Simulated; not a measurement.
**Hg2O: what a guessed cell relaxes into**

Where does this trial cell of Hg2O go when cell and atoms are let free?

Program: an electronic-structure code. Level of theory: DFT PBE, scalar-relativistic, plane waves, PAW. These are calculated values, not measurements.

## 1. Starting point

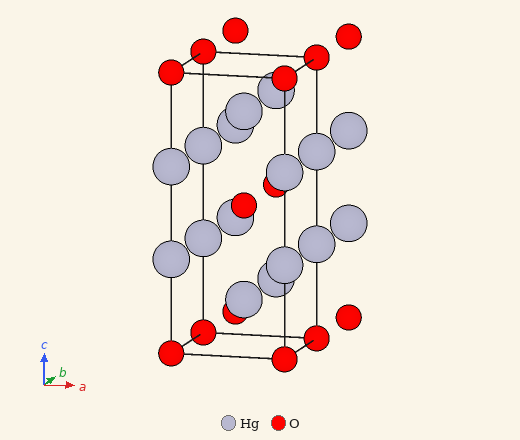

The starting structure, seen slightly off an axis (mercury light grey, oxygen red). 1×2×1 cells are drawn. Atoms on the faces are drawn again on the opposite ones. The cell drawn here is the conventional one.

Structure file:

```
CELL_PARAMETERS angstrom
-1.76456 1.76456 4.28255
1.76456 -1.76456 4.28255
1.76456 1.76456 -4.28255
ATOMIC_POSITIONS crystal
Hg 0.33499 0.33499 0.00000
Hg 0.66501 0.66501 0.00000
O 0.00000 0.00000 0.00000
```

Recipe of the guess: species swapped into a database cell of Si2W (I4/mmm, No. 139), with Hg on the Si sites and O on the W sites. The dimensions are guesses.

## 2. Probe: one point on a coarse mesh

input.yaml reads:

```yaml
crystal:
  lattice:
    - [-1.7645644, 1.7645644, 4.28254625]
    - [1.7645644, -1.7645644, 4.28254625]
    - [1.7645644, 1.7645644, -4.28254625]
  atoms:
    - { symbol: Hg, position: [0.33498985, 0.33498985, 0.0] }
    - { symbol: Hg, position: [0.66501015, 0.66501015, 0.0] }
    - { symbol: O, position: [0.0, 0.0, 0.0] }
basis:
  ecutwfc: 420
kpoints:
  mp_grid: { grid: [6, 6, 6] }
hamiltonian:
  xc: pbe
scf:
  occupations: { method: gaussian, width: 0.1 }
  lower_state_search: "off"
output:
  forces: true
  stress: true
  eigenvalues: true
```

On the command line:

```console
> dft run input.yaml --threads 1 --pin off --max-ram 2048MiB --backend cpu --events-out ev --progress --plain --runs-dir out
```

The program printed, cut to the lines that bear on the results:

```text
[...]
SCF converged after 6 iterations
Free energy (F): -28190.845913 eV
[...]
E sigma→0 (E₀):  -28190.842248 eV
Entropy (-TS):   -0.007328 eV (-2.443 meV/atom)
Fermi energy:    13.537326 eV
[...]
--- Forces (eV/Å), atoms counted from 1 ---
  atom   1  Hg     0.00000000    -0.00000000     0.63835453
  atom   2  Hg    -0.00000000    -0.00000000    -0.63835453
  atom   3  O      0.00000000     0.00000000     0.00000000
[...]
--- Stress (GPa, compression-positive) ---
        0.632967      -0.000000       0.000000
       -0.000000       0.632967       0.000000
        0.000000       0.000000      -1.770640
  P = ⅓ Tr σ = -0.1682 GPa (-1.682 kbar)
--- Band table (eV; the first three rows and the last of 30) ---
  k-point 0: bands = ["-101.0960", "-101.0893", "-49.6071", "-49.5693", "-49.5693", "-49.5263", "-49.5232", "-49.5232", "-2.9483", "5.8505", "6.1638", "6.3345", "6.4721", "6.6918", "6.8881", "6.8881", "7.0793", "7.0793", "7.2695", "8.0649", "11.9376", "12.4692", "12.4692", "17.0209", [...]
[...]
```

Run time: 2.6 s. Hardware: 1 thread of Arm Neoverse V1, shared host; peak memory 0.33 GiB.

Read-out: pressure -0.2 GPa, largest force 0.64 eV/Å, gap on this mesh none (metal). A cheap, loose relaxation comes first.

## 3. Coarse relaxation

Changes to input.yaml since step 2:

```diff
@@ -22 +22,6 @@
   eigenvalues: true
+relax:
+  adjacent_minimum: "off"
+  f_tol: 0.04
+  max_steps: 70
+  cell: { stress_tol: 0.4 }
```

On the command line:

```console
> dft run input.yaml --threads 1 --pin off --max-ram 2048MiB --backend cpu --events-out ev --progress --plain --runs-dir out
```

The program printed:

```text
Warning: RAYON_NUM_THREADS=1 ignored (pool sized by the plan → 1); use --threads N
Engine: dft, aarch64-unknown-linux-gnu
Pseudopotentials: kind: paw
Pseudopotential: Hg, paw, valence charge 20, recommended cutoff 420 eV (normal), Hg.paw
Pseudopotential: O, paw, valence charge 6, recommended cutoff 420 eV (normal), O.paw
Functional definition: PBE
  parameter kappa = 0.804
  parameter beta = 0.06672455060314922
  exchange = pbe_x(kappa = kappa, mu = beta*pi^2/3)
  correlation = pbe_c(beta = beta)
Crystal: 3 atoms, lattice volume = 53.338 Å³
Basis set: ecut = 420 eV, 1063 PW (Γ), exchange–correlation on 72×72×72 points (8 copies of the dense FFT grid, shifted against one another)
Bands: 28, of which v1, the nominal top of the filled ones, is band 23 counted from 1 (22 counted from 0)
Symmetry: 16 space group operations
Space group: I4/mmm (ITA 139), of the structure as read, at distance tolerance 3.8e-5 Å
k-points: 30 of 216
Non-local potential: Hg, projectors of the file, l = 0: 3, l = 1: 2, l = 2: 2, l = 3: 1
Non-local potential: O, projectors of the file, l = 0: 2, l = 1: 2, l = 2: 1
PAW form: soft (Blöchl's): semilocal exchange-correlation on the pseudo side does not see the compensation charge
PAW one-centre angular grid: Hg, 590 points (default); XC on 64 Gauss nodes
PAW one-centre angular grid: O, 110 points (default); XC on 64 Gauss nodes
Initial density: superposition of atomic densities (neutral atoms: chi_scale 0, normalization atom), corrected by the library's trained network
Initial wavefunctions: pseudopotential atomic-orbital guess
Functional: x = pbe(κ = 0.804, μ = 0.2195149727645171), c = pbe(β = 0.06672455060314922)
SCF iter   1: F=—  HF=-28190.843798 eV  |F-HF|=—  |Δ(HF+E_count)|=         —  Δρ=2.10e-3  dr2=2.03e-3  ethr=1.77e-3  ⟨swp⟩=5.7  Hψ=3150  notcnv=0
preconditioner: auto → Kerker (q_TF=auto, 2.662 Å⁻¹)  [metal: Δε(μ)=0.023 eV  Ē_g=11.683 eV  σ=0.100 eV  W_gap=0.13  n_scr=14 (ndim 8)  ℏωp=27.8 eV  f_vac=0.000  D(μ)=1.45/eV (n_scr^D=10)]
SCF iter   2: F=—  HF=-28190.845777 eV  |F-HF|=—  |Δ(HF+E_count)|=   1.98e-3  Δρ=1.25e-3  dr2=8.53e-4  ethr=4.42e-6  ⟨swp⟩=2.0  Hψ=1494  notcnv=0
SCF iter   3: F=—  HF=-28190.845898 eV  |F-HF|=—  |Δ(HF+E_count)|=   1.21e-4  Δρ=3.64e-4  dr2=1.05e-4  ethr=1.85e-6  ⟨swp⟩=2.2  Hψ=1172  notcnv=0
SCF iter   4: F=—  HF=-28190.845901 eV  |F-HF|=—  |Δ(HF+E_count)|=   3.27e-6  Δρ=1.19e-4  dr2=1.20e-5  ethr=2.29e-7  ⟨swp⟩=2.4  Hψ=1116  notcnv=0
SCF iter   5: F=—  HF=-28190.845912 eV  |F-HF|=—  |Δ(HF+E_count)|=   1.10e-5  Δρ=3.21e-5  dr2=6.34e-7  ethr=2.60e-8  ⟨swp⟩=2.2  Hψ=1166  notcnv=0
SCF iter   6: F=-28190.845913 eV  HF=-28190.845913 eV  |F-HF|=1.55e-8  |Δ(HF+E_count)|=   3.12e-7  Δρ=7.86e-6  dr2=3.01e-8  ethr=2.17e-10  ⟨swp⟩=6.3  Hψ=3336  notcnv=0
SCF 1 converged in 6 iterations: F = -28190.845913 eV  dr2 = 3.01e-8
relax step   1: F+E_penalty+E_count = -28190.84591253 eV  Δ(F+E_penalty+E_count) = +0.000e0 eV  max|allowed force component| = 6.384e-1 eV/Å  Δτ_max = 0.0000 Å  P = -0.168 GPa  Ω = 53.338 Å³  (6 SCF iters, dr2 threshold 1.00e-7 eV, accepted)
Crystal: 3 atoms, lattice volume = 52.926 Å³
Basis set: ecut = 420 eV, 1047 PW (Γ), exchange–correlation on 72×72×72 points (8 copies of the dense FFT grid, shifted against one another)
Initial density: handed on by an earlier stage of this run
Initial wavefunctions: those handed on with the density
iter 1 solved again at ethr=8.46e-5 eV; its pass at ethr=3.10e-3 eV (dr2=3.89e-2 eV) is discarded
SCF iter   1: F=—  HF=-28190.781872 eV  |F-HF|=—  |Δ(HF+E_count)|=         —  Δρ=1.29e-2  dr2=4.32e-2  ethr=8.46e-5  ⟨swp⟩=1.0  Hψ=4146  notcnv=0
preconditioner: auto → none  [insulator: Δε(μ)=0.104 eV  Ē_g=11.795 eV  σ=0.100 eV  W_gap=0.54  n_scr=14 (ndim 8)  ℏωp=28.0 eV  f_vac=0.000  D(μ)=1.60/eV (n_scr^D=10)  ε∞_Penn≈6.6]
SCF iter   2: F=—  HF=-28190.770871 eV  |F-HF|=—  |Δ(HF+E_count)|=   1.10e-2  Δρ=5.88e-3  dr2=7.20e-3  ethr=8.46e-5  ⟨swp⟩=2.0  Hψ=1391  notcnv=0
SCF iter   3: F=—  HF=-28190.769285 eV  |F-HF|=—  |Δ(HF+E_count)|=   1.59e-3  Δρ=3.06e-3  dr2=1.15e-3  ethr=1.57e-5  ⟨swp⟩=2.0  Hψ=1211  notcnv=0
SCF iter   4: F=—  HF=-28190.769135 eV  |F-HF|=—  |Δ(HF+E_count)|=   1.50e-4  Δρ=1.34e-3  dr2=2.23e-4  ethr=2.50e-6  ⟨swp⟩=1.0  Hψ=840  notcnv=0
SCF iter   5: F=—  HF=-28190.769089 eV  |F-HF|=—  |Δ(HF+E_count)|=   4.62e-5  Δρ=2.98e-4  dr2=1.13e-5  ethr=4.85e-7  ⟨swp⟩=2.4  Hψ=1291  notcnv=0
SCF iter   6: F=-28190.769087 eV  HF=-28190.769087 eV  |F-HF|=1.76e-8  |Δ(HF+E_count)|=   1.42e-6  Δρ=3.50e-5  dr2=1.60e-7  ethr=6.52e-10  ⟨swp⟩=3.9  Hψ=3943  notcnv=0
SCF 2 converged in 6 iterations: F = -28190.769087 eV  dr2 = 1.60e-7
relax step   2: F+E_penalty+E_count = -28190.76908726 eV  Δ(F+E_penalty+E_count) = +7.683e-2 eV  max|allowed force component| = 1.514e0 eV/Å  Δτ_max = 0.1273 Å  P = +2.200 GPa  Ω = 52.926 Å³  energy of the carried Pulay correction = +7.296e-4 eV  (6 SCF iters, dr2 threshold 3.00e-7 eV, rejected (line search))
Crystal: 3 atoms, lattice volume = 53.329 Å³
iter 1 solved again at ethr=7.07e-5 eV; its pass at ethr=3.10e-3 eV (dr2=3.25e-2 eV) is discarded
SCF iter   1: F=—  HF=-28190.893376 eV  |F-HF|=—  |Δ(HF+E_count)|=         —  Δρ=8.59e-3  dr2=2.94e-2  ethr=7.07e-5  ⟨swp⟩=1.0  Hψ=4228  notcnv=0
preconditioner: auto → Kerker (q_TF=auto, 2.662 Å⁻¹)  [metal: Δε(μ)=0.022 eV  Ē_g=11.669 eV  σ=0.100 eV  W_gap=0.12  n_scr=14 (ndim 8)  ℏωp=27.9 eV  f_vac=0.000  D(μ)=1.39/eV (n_scr^D=10)]
SCF iter   2: F=—  HF=-28190.887127 eV  |F-HF|=—  |Δ(HF+E_count)|=   6.25e-3  Δρ=4.70e-3  dr2=9.37e-3  ethr=6.40e-5  ⟨swp⟩=1.0  Hψ=840  notcnv=0
SCF iter   3: F=—  HF=-28190.884458 eV  |F-HF|=—  |Δ(HF+E_count)|=   2.67e-3  Δρ=3.63e-4  dr2=4.40e-5  ethr=2.04e-5  ⟨swp⟩=2.0  Hψ=1201  notcnv=0
SCF iter   4: F=—  HF=-28190.884477 eV  |F-HF|=—  |Δ(HF+E_count)|=   1.88e-5  Δρ=1.06e-4  dr2=8.09e-6  ethr=9.56e-8  ⟨swp⟩=2.0  Hψ=1463  notcnv=0
SCF iter   5: F=—  HF=-28190.884461 eV  |F-HF|=—  |Δ(HF+E_count)|=   1.60e-5  Δρ=2.42e-5  dr2=2.97e-7  ethr=1.76e-8  ⟨swp⟩=2.1  Hψ=1215  notcnv=0
SCF iter   6: F=—  HF=-28190.884467 eV  |F-HF|=—  |Δ(HF+E_count)|=   6.27e-6  Δρ=5.40e-6  dr2=1.65e-8  ethr=6.45e-10  ⟨swp⟩=2.1  Hψ=1235  notcnv=0
SCF iter   7: F=-28190.884467 eV  HF=-28190.884467 eV  |F-HF|=3.86e-10  |Δ(HF+E_count)|=   6.15e-9  Δρ=1.81e-6  dr2=1.64e-9  ethr=4.17e-12  ⟨swp⟩=4.2  Hψ=2837  notcnv=0
SCF 3 converged in 7 iterations: F = -28190.884467 eV  dr2 = 1.64e-9
relax step   3: F+E_penalty+E_count = -28190.88446733 eV  Δ(F+E_penalty+E_count) = -3.855e-2 eV  max|allowed force component| = 1.893e-1 eV/Å  Δτ_max = 0.0474 Å  P = -0.572 GPa  Ω = 53.329 Å³  energy of the carried Pulay correction = +1.621e-5 eV  (7 SCF iters, accepted)
[... from here on, the SCF cycles and remarks between the steps are left out ...]
relax step   4: F+E_penalty+E_count = -28190.92170258 eV  Δ(F+E_penalty+E_count) = -3.724e-2 eV  max|allowed force component| = 3.030e-1 eV/Å  Δτ_max = 0.0625 Å  P = +1.076 GPa  Ω = 51.909 Å³  energy of the carried Pulay correction = +2.556e-3 eV  (6 SCF iters, dr2 threshold 3.00e-7 eV, accepted)
relax step   5: F+E_penalty+E_count = -28190.98879839 eV  Δ(F+E_penalty+E_count) = -6.710e-2 eV  max|allowed force component| = 3.587e-1 eV/Å  Δτ_max = 0.0357 Å  P = +1.076 GPa  Ω = 51.383 Å³  energy of the carried Pulay correction = +3.513e-3 eV  (6 SCF iters, dr2 threshold 3.00e-7 eV, accepted)
relax step   6: F+E_penalty+E_count = -28191.09313003 eV  Δ(F+E_penalty+E_count) = -1.043e-1 eV  max|allowed force component| = 6.847e-1 eV/Å  Δτ_max = 0.0517 Å  P = +2.133 GPa  Ω = 50.270 Å³  energy of the carried Pulay correction = +5.574e-3 eV  (6 SCF iters, dr2 threshold 3.00e-7 eV, accepted)
relax step   7: F+E_penalty+E_count = -28191.18516603 eV  Δ(F+E_penalty+E_count) = -9.204e-2 eV  max|allowed force component| = 2.334e-1 eV/Å  Δτ_max = 0.0003 Å  P = +1.392 GPa  Ω = 49.845 Å³  energy of the carried Pulay correction = +6.372e-3 eV  (6 SCF iters, dr2 threshold 3.00e-7 eV, accepted)
relax step   8: F+E_penalty+E_count = -28191.16249981 eV  Δ(F+E_penalty+E_count) = +2.267e-2 eV  max|allowed force component| = 4.194e-1 eV/Å  Δτ_max = 0.0475 Å  P = -1.815 GPa  Ω = 51.199 Å³  energy of the carried Pulay correction = +3.851e-3 eV  (6 SCF iters, dr2 threshold 3.00e-7 eV, rejected (line search))
relax step   9: F+E_penalty+E_count = -28191.19158196 eV  Δ(F+E_penalty+E_count) = -6.416e-3 eV  max|allowed force component| = 2.935e-2 eV/Å  Δτ_max = 0.0109 Å  P = +0.387 GPa  Ω = 50.130 Å³  energy of the carried Pulay correction = +5.836e-3 eV  (7 SCF iters, accepted)
relax step  10: F+E_penalty+E_count = -28191.19089318 eV  Δ(F+E_penalty+E_count) = +6.888e-4 eV  max|allowed force component| = 7.596e-2 eV/Å  Δτ_max = 0.0100 Å  P = -1.172 GPa  Ω = 50.705 Å³  energy of the carried Pulay correction = +4.763e-3 eV  (6 SCF iters, dr2 threshold 3.00e-7 eV, accepted)
relax step  11: F+E_penalty+E_count = -28191.19568449 eV  Δ(F+E_penalty+E_count) = -4.791e-3 eV  max|allowed force component| = 2.366e-2 eV/Å  Δτ_max = 0.0079 Å  P = -0.130 GPa  Ω = 50.064 Å³  energy of the carried Pulay correction = +5.960e-3 eV  (6 SCF iters, dr2 threshold 3.00e-7 eV, accepted)
relax step  12: F+E_penalty+E_count = -28191.25268748 eV  Δ(F+E_penalty+E_count) = -5.700e-2 eV  max|allowed force component| = 2.896e-2 eV/Å  Δτ_max = 0.0000 Å  P = +1.275 GPa  Ω = 50.064 Å³  stress off target by 4.14e0 GPa  SCF on the basis re-selected at this cell (its energy is not comparable with the rows above)  (7 SCF iters)
relax step  13: F+E_penalty+E_count = -28191.27725620 eV  Δ(F+E_penalty+E_count) = -2.457e-2 eV  max|allowed force component| = 5.105e-2 eV/Å  Δτ_max = 0.0043 Å  P = +1.750 GPa  Ω = 49.736 Å³  energy of the carried Pulay correction = +5.604e-4 eV  (6 SCF iters, dr2 threshold 3.00e-7 eV, accepted)
relax step  14: F+E_penalty+E_count = -28191.28230840 eV  Δ(F+E_penalty+E_count) = -5.052e-3 eV  max|allowed force component| = 2.540e-3 eV/Å  Δτ_max = 0.0112 Å  P = -0.002 GPa  Ω = 50.809 Å³  energy of the carried Pulay correction = -1.407e-3 eV  (6 SCF iters, dr2 threshold 3.00e-7 eV, accepted)
iter 1 solved again at ethr=6.90e-8 eV; its pass at ethr=3.10e-3 eV (dr2=3.18e-5 eV) is discarded
SCF iter   1: F=—  HF=-28191.284681 eV  |F-HF|=—  |Δ(HF+E_count)|=         —  Δρ=4.30e-4  dr2=6.60e-6  ethr=6.90e-8  ⟨swp⟩=3.0  Hψ=5168  notcnv=0
preconditioner: auto → Kerker (q_TF=auto, 2.683 Å⁻¹)  [metal: Δε(μ)=0.035 eV  Ē_g=11.987 eV  σ=0.100 eV  W_gap=0.19  n_scr=12 (ndim 8)  ℏωp=28.5 eV  f_vac=0.000  D(μ)=1.27/eV (n_scr^D=10)]
SCF iter   2: F=—  HF=-28191.284901 eV  |F-HF|=—  |Δ(HF+E_count)|=   2.20e-4  Δρ=2.19e-4  dr2=1.49e-6  ethr=1.44e-8  ⟨swp⟩=2.0  Hψ=1289  notcnv=0
SCF iter   3: F=—  HF=-28191.285011 eV  |F-HF|=—  |Δ(HF+E_count)|=   1.10e-4  Δρ=1.37e-5  dr2=2.07e-8  ethr=3.23e-9  ⟨swp⟩=2.0  Hψ=1292  notcnv=0
iter 4 did not close the SCF: its close was put off for the readings that it lacked (scf_convergence_deferred on its scf_iter line)
SCF iter   4: F=-28191.285011 eV  HF=-28191.285011 eV  |F-HF|=6.77e-10  |Δ(HF+E_count)|=   1.67e-7  Δρ=1.37e-6  dr2=5.68e-10  ethr=4.50e-11  ⟨swp⟩=2.0  Hψ=1292  notcnv=0
iter 5 did not close the SCF: its close was put off for the readings that it lacked (scf_convergence_deferred on its scf_iter line)
SCF iter   5: F=-28191.285011 eV  HF=-28191.285011 eV  |F-HF|=1.82e-11  |Δ(HF+E_count)|=  7.35e-10  Δρ=3.35e-7  dr2=9.19e-11  ethr=1.24e-12  ⟨swp⟩=2.7  Hψ=1238  notcnv=0
SCF iter   6: F=-28191.285011 eV  HF=-28191.285011 eV  |F-HF|=7.28e-12  |Δ(HF+E_count)|=    0.00e0  Δρ=1.10e-7  dr2=1.12e-11  ethr=1.00e-12  ⟨swp⟩=2.0  Hψ=2200  notcnv=0
SCF 15 converged in 6 iterations: F = -28191.285011 eV  dr2 = 1.12e-11
relax step  15: F+E_penalty+E_count = -28191.28501126 eV  Δ(F+E_penalty+E_count) = -2.703e-3 eV  max|allowed force component| = 2.623e-3 eV/Å  Δτ_max = 0.0000 Å  P = +0.068 GPa  Ω = 50.809 Å³  stress off target by 2.89e-1 GPa  SCF on the basis re-selected at this cell (its energy is not comparable with the rows above)  (6 SCF iters)
basis re-selected at this cell: Δ(F+E_penalty+E_count) = -2.703e-3 eV, ΔP = +0.070 GPa vs the last step (what re-selecting the basis moved, of the pressure what is left beyond the Pulay correction that the steps carried, after the strain that the cell walked since its last selection, with what the two solves' SCF thresholds leave and, on support functions, any second-order correction that the steps lacked; it is no measure of the basis error at this ecutwfc). This SCF's stress stands 2.89e-1 GPa from its target on what of the cell is left free (relax.cell.stress_tol is 4.00e-1 GPa) and its largest allowed force component is 2.62e-3 eV/Å (relax.f_tol is 4.00e-2 eV/Å): within both
SCF converged after 6 iterations
Free energy (F): -28191.285011 eV
Harris-Foulkes:  -28191.285011 eV  (|F-HF|=7.28e-12)
Internal energy: -28191.278667 eV  (E = F + TS)
E sigma→0 (E₀):  -28191.281839 eV
Entropy (-TS):   -0.006344 eV (-2.115 meV/atom)
Fermi energy:    14.772551 eV
--- Per-component energies (eV) ---
  E_band       = -728.389126
  E_kinetic    = 1376.717075
  E_local      = -4992.022153  (includes V_loc(G=0)·N_el)
  E_nonlocal   = 195.471154
  E_hartree    = 2111.851142
  E_xc         = -512.694643
  E_vxc        = -616.248370  (∫ρ·V_xc dr)
  E_paw        = -20045.710166  (= ΣΔE_a)
  E_vpaw       = -916.013228  (= ΣTr[D̂ρ^β])
  E_aug_tail   = 0.004186  (compensation charges beyond the density's cutoff)
  E_ewald      = -6324.895262
  E_smearing   = -0.006344  (= −TS)
  E_closure    = 0.000000  (closes the sum)
  Σ components = -28191.285011   (vs F -28191.285011, Δ=0.00e0)
--- Forces (eV/Å), atoms counted from 1 ---
  atom   1  Hg     0.00000000    -0.00000000    -0.00262339
  atom   2  Hg    -0.00000000    -0.00000000     0.00262339
  atom   3  O     -0.00000000    -0.00000000     0.00000000
  max |Σ_I F_I| component: 6.94e-18 eV/Å
--- Stress (GPa, compression-positive) ---
       -0.042043      -0.000000       0.000000
       -0.000000      -0.042043      -0.000000
        0.000000      -0.000000       0.289073
  P = ⅓ Tr σ = 0.0683 GPa (0.683 kbar)
--- Band table (eV; the first three rows and the last of 30) ---
  k-point 0: bands = ["-99.9102", "-99.9086", "-48.4097", "-48.3636", "-48.3602", "-48.3602", "-48.3540", "-48.3540", "-2.5529", "6.7627", "6.9556", "7.2702", "7.2991", "7.5831", "8.3101", "8.3101", "8.4804", "8.4804", "8.7122", "8.9807", "11.1465", "13.4992", "13.4992", "16.4633", "16.8933", "24.6283", "24.6283", "27.8759"]
  k-point 1: bands = ["-99.9097", "-99.9083", "-48.4063", "-48.3702", "-48.3679", "-48.3632", "-48.3609", "-48.3602", "-2.3557", "7.1500", "7.3257", "7.3443", "7.5621", "7.7961", "8.1638", "8.2249", "8.3505", "8.3977", "8.7156", "9.1283", "11.6028", "12.6789", "13.2857", "16.3731", "18.4168", "22.0481", "22.7458", "25.7127"]
  k-point 2: bands = ["-99.9087", "-99.9078", "-48.3994", "-48.3834", "-48.3818", "-48.3777", "-48.3748", "-48.3656", "-2.0032", "7.1350", "7.3666", "7.5761", "7.6523", "7.7070", "8.0350", "8.5240", "8.6198", "8.7848", "8.7879", "9.8968", "12.8123", "12.8415", "14.4354", "16.1006", "18.5872", "18.6404", "20.9568", "22.9693"]
  k-point 29: bands = ["-99.9095", "-99.9093", "-48.3879", "-48.3855", "-48.3619", "-48.3619", "-48.3522", "-48.3522", "-2.5219", "6.3028", "6.8636", "6.9034", "7.4012", "7.8681", "7.8681", "8.6508", "8.7487", "8.9424", "9.0468", "9.0468", "11.5252", "13.2936", "13.3237", "13.3237", "23.1201", "23.8923", "24.9059", "24.9059"]
--- Relaxed structure (13 steps of the walk, 11 accepted, 2 SCFs on fresh bases) ---
  F+E_penalty+E_count = -28191.28501126 eV   max|allowed force component| = 2.623e-3 eV/Å   (the final SCF, on the basis selected at the relaxed cell)
  cell:  # Å, volume = 50.8092 Å³
    - [-1.5471942806352121, 1.5471942806352121, 5.30630931750938]
    - [1.5471942806352121, -1.5471942806352121, 5.30630931750938]
    - [1.5471942806352121, 1.5471942806352121, -5.30630931750938]
  atoms:
    - { symbol: Hg, position: [0.3587615032769618, 0.3587615032769618, -1.2392536915524029e-34] }
    - { symbol: Hg, position: [0.6412384967230382, 0.6412384967230382, -1.3846920072523028e-34] }
    - { symbol: O, position: [1.1476933491613672e-18, 1.1476933491613676e-18, 3.1052258566663573e-34] }
```

Run time: 45 s. Hardware: 1 thread of Arm Neoverse V1, shared host; peak memory 0.36 GiB.

Step by step:

```
step  energy from step 1 (eV/cell)  largest force component (eV/Å)  pressure (GPa)  volume (Å³)
   1                        0.0000                          0.6384           -0.17        53.34
   2                        0.0768                          1.5143            2.20        52.93
   3                       -0.0386                          0.1893           -0.57        53.33
   4                       -0.0758                          0.3030            1.08        51.91
   5                       -0.1429                          0.3587            1.08        51.38
   6                       -0.2472                          0.6847            2.13        50.27
   7                       -0.3393                          0.2334            1.39        49.84
   8                       -0.3166                          0.4194           -1.81        51.20
   9                       -0.3457                          0.0294            0.39        50.13
  10                       -0.3450                          0.0760           -1.17        50.71
  11                       -0.3498                          0.0237           -0.13        50.06
  12                       -0.4068                          0.0290            1.27        50.06
  13                       -0.4313                          0.0510            1.75        49.74
  14                       -0.4364                          0.0025            0.00        50.81
  15                       -0.4391                          0.0026            0.07        50.81
```

Step 1 is the start. Steps 12, 15 each repeat the geometry before them on a plane-wave basis chosen anew, so the energy can jump there without any move. Steps 2, 8 were tried and not accepted. The walk judges its steps with a correction for the finite basis (Pulay term) that this column leaves out, so accepted steps can climb here and lower ones be refused.

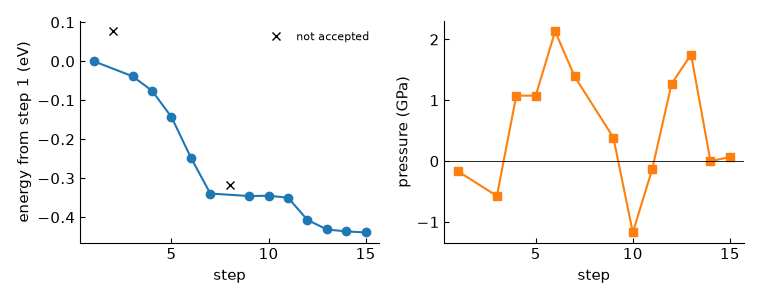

Energy and pressure along the relaxation.

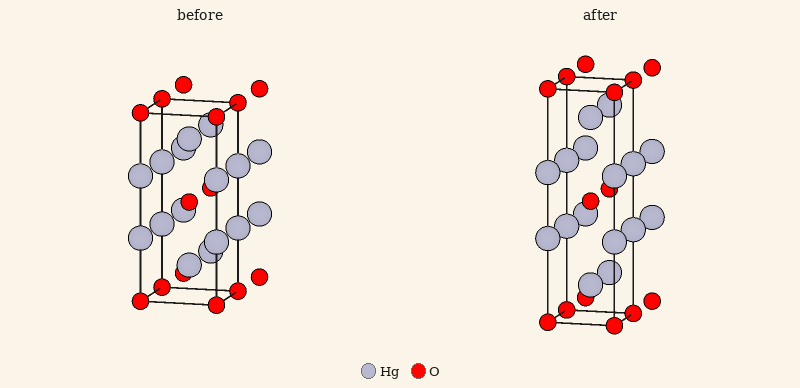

Before and after, at one scale.

Lengths and angles in the start's conventional setting:

|  | before | after | change |
| --- | --- | --- | --- |
| a (Å) | 3.529 | 3.094 | -12.3 % |
| b (Å) | 3.529 | 3.094 | -12.3 % |
| c (Å) | 8.565 | 10.613 | +23.9 % |
| volume (Å³/atom) | 17.78 | 16.94 | -4.7 % |
| shortest distance (Å) | 2.827 | 2.652 | -6.2 % |
| space group (0.01 Å) | I4/mmm | I4/mmm | same |

The run keeps the 16 symmetry operations of the start, so it could not have lowered the symmetry.

(Part 1 of 2 ends here.)
